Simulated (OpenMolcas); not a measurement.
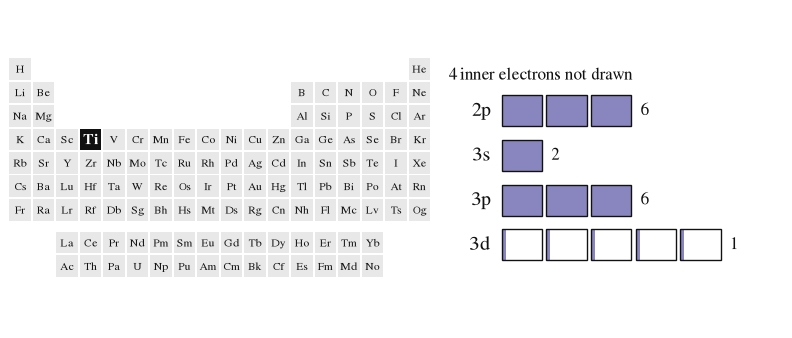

Figure 1. Left, the place of titanium in the periodic table; right, the outer shells of the leading configuration of the lowest level: a box for each of the 2l + 1 orbitals, shaded by the share of the shell that is filled, with the electron count at the right.

# Ti³⁺: multiconfigurational calculation

- system: Ti³⁺, among 2 point charges of −1 e at 1.9 Å, linear (D∞h), whose field is part of the energies.
- method: state-averaged SS-CASPT2, IPEA shift 0.25, imaginary shift 0.1 hartree, closed shells 3s 3p correlated, active space 1 electron in the shell 3d, basis ANO-RCC-VTZP, DKH2 scalar Hamiltonian, spin-orbit coupling by RASSI with atomic mean-field integrals (OpenMolcas)

### Summary

- outcome: converged
- energy of the lowest spin-free term: −853.04646 hartree
- energy of the lowest spin-orbit level: −853.04714 hartree
- CASPT2 correlation energy: −0.2684 hartree
- largest spread among components of a term: 1.9 cm⁻¹
- lowest reference weight: 0.957
- hardware: 1 thread of Arm Neoverse V2, 24 GiB of memory available, shared host
- wall time: 0.62 s

### Remarks

Caveats: point charges lack covalency, field too small at true ligand charges.

### Input file
```
&GATEWAY
Coord
1

Ti 0.0 0.0 0.0
Basis=ANO-RCC-VTZP
Group=XYZ
NoMove
AngMom=0.0 0.0 0.0
AMFI
XField
1 Angstrom 0
0.000000 0.000000 1.900000 -1.000000
&SEWARD
&RASSCF
FileOrb=start.orb
Symmetry=1
Spin=2
nActEl=1 0 0
Inactive=3 6
Ras2=5 0
CIRoot=5 5 1
SDav=5
CIMx=300
Iter=120 100
PrWF=0.3
OrbListing=Nothing
MaxOrb=0
>>> COPY $Project.JobIph JOB001
&RASSI
NrOfJobIphs=1 5
1 2 3 4 5
IphNames
JOB001
EJob
SpinOrbit
DIPRint=1.0
SOCoupling=1000.0
Subsets=2
Property=9
'ANGMOM' 1 'ANGMOM' 2 'ANGMOM' 3 'MLTPL  1' 1 'MLTPL  1' 2 'MLTPL  1' 3
'AMFI' 1 'AMFI' 2 'AMFI' 3
SOProperty=3
'ANGMOM' 1 'ANGMOM' 2 'ANGMOM' 3
>>> COPY JOB001 $Project.JobIph
&CASPT2
Multistate=5 1 2 3 4 5
NoMult
Frozen=2 3
IPEA=0.25
Imaginary=0.1
MaxIter=60
WThr=0.0 0.3 0.05
PrWF=0.5
NoMix
```

The file start.orb holds starting orbitals from an earlier step. A driver script formed the levels outside the program, from RASSI's spin-orbit matrix and the CASPT2 energies (for multi-state variants, the effective Hamiltonian), averaged over the components of each term or state. The log and the time are those of the CASPT2 step.

Launched with:
```bash
OMP_NUM_THREADS=1 MOLCAS_MEM=1689 MOLCAS_PROJECT=a pymolcas a.inp > a.log  # once for each step of the input, in one work folder
```

### Log (extracts)
```
--- CASPT2 ---
Orbital specifications:
      -----------------------

      Symmetry species                           1   2
                                                ag  au
      Frozen orbitals                            2   3
      Inactive orbitals                          1   3
      Active orbitals                            5   0
      Secondary orbitals                        22  23
      Deleted orbitals                           0   0
      Number of basis functions                 30  29
Type of calculation                        SS-CASPT2
      Fock operator                              state-specific
      IPEA shift                                 0.25
      Real shift                                 0.00
      Imaginary shift                            0.10
      The input orbitals will be transformed to quasi-canonical
Reference energy:        -852.7780116679
      E2 (Non-variational):      -0.2683670913
      Shift correction:          -0.0000872133
      E2 (Variational):          -0.2684543046
      Total energy:            -853.0464659725
      Residual norm:              0.0000000416
      Reference weight:           0.95725
      Contributions to the CASPT2 correlation energy
      Active & Virtual Only:          0.0000000001
      One Inactive Excited:          -0.0544482326
      Two Inactive Excited:          -0.2139188587
Reference energy:        -852.7780116679
      E2 (Non-variational):      -0.2683582662
      Shift correction:          -0.0000871945
      E2 (Variational):          -0.2684454607
      Total energy:            -853.0464571286
      Residual norm:              0.0000000415
      Reference weight:           0.95725
      Contributions to the CASPT2 correlation energy
      Active & Virtual Only:          0.0000000001
      One Inactive Excited:          -0.0544394075
      Two Inactive Excited:          -0.2139188587
::    CASPT2 Root  1     Total energy:   -853.04646597
::    CASPT2 Root  2     Total energy:   -853.04645713
::    CASPT2 Root  3     Total energy:   -853.01862859
::    CASPT2 Root  4     Total energy:   -853.01862859
::    CASPT2 Root  5     Total energy:   -853.00190517
```

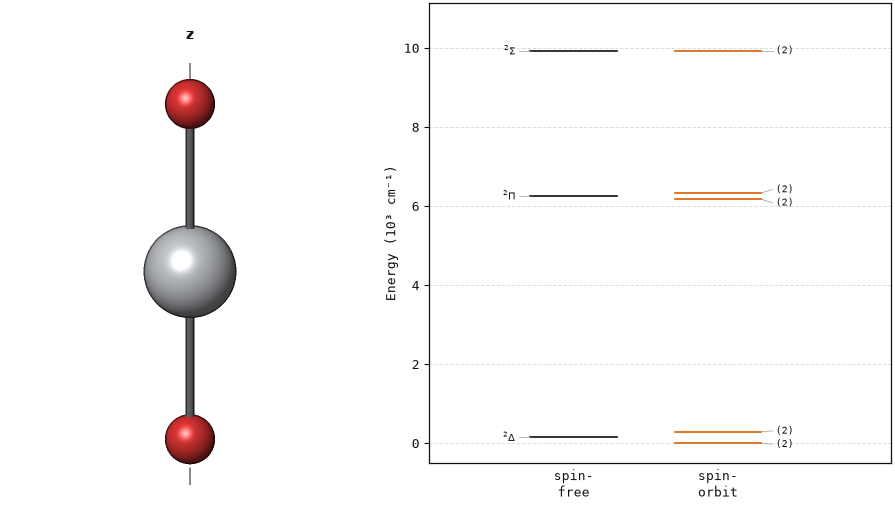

Figure 2. Ti³⁺ (3d) among 2 point charges of −1 e at 1.9 Å, arranged as: linear (D∞h), with its levels. Labels give the representation in O, Td, D4 or D3 as the site allows (double group for half-integer spin) where it could be assigned and, in brackets, the degeneracy; spin-free states, where drawn, share the zero of the spin-orbit levels. The ground level is a Kramers doublet, 100 % from states of spin multiplicity 2. Its principal g values are 0.00, 0.00 and 2.00, easy-axis. The next level lies at 294 cm⁻¹. The lowest spin-free state is ²Δ, from the free-ion D term; of the same spin there follow at 6,110 cm⁻¹ (²Π) and 9,780 cm⁻¹ (²Σ) above it.
